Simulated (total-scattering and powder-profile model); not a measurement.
# Thermal motion in the pair distribution function of P₄S₃I₂

P₄S₃I₂ in the orthorhombic space group Pnma; a = 9.399 Å, b = 16.343 Å and c = 6.657 Å. G(r) was computed for X-rays from the same positions with three strengths of thermal motion, and cut at Q = 18 Å⁻¹.

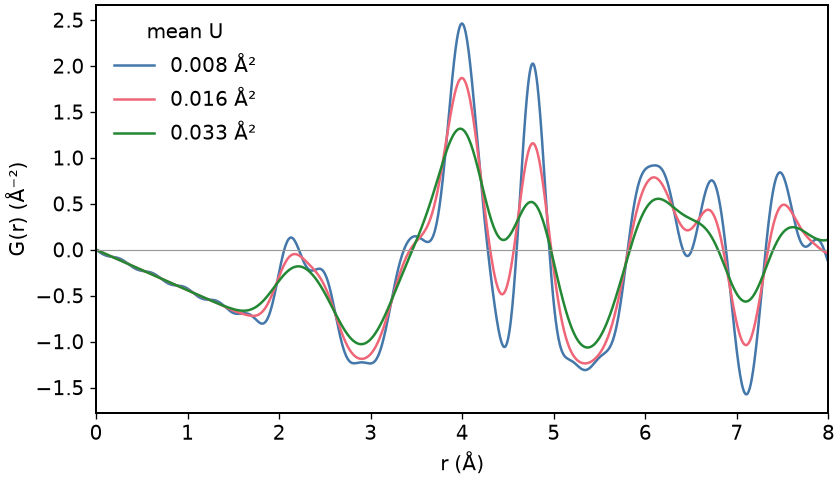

The highest peak shown, at 4.00 Å, sinks from 2.5 to 1.3 Å⁻² as the mean square displacement of the atoms (along one direction) goes from 0.008 to 0.033 Å². A pair's distance spreads by the displacements of both atoms, so its peak has the variance Uᵢ + Uⱼ; the number of pairs, and with it the area, stays. The model lets near neighbours move partly together, which keeps the first peaks sharper than the far ones.
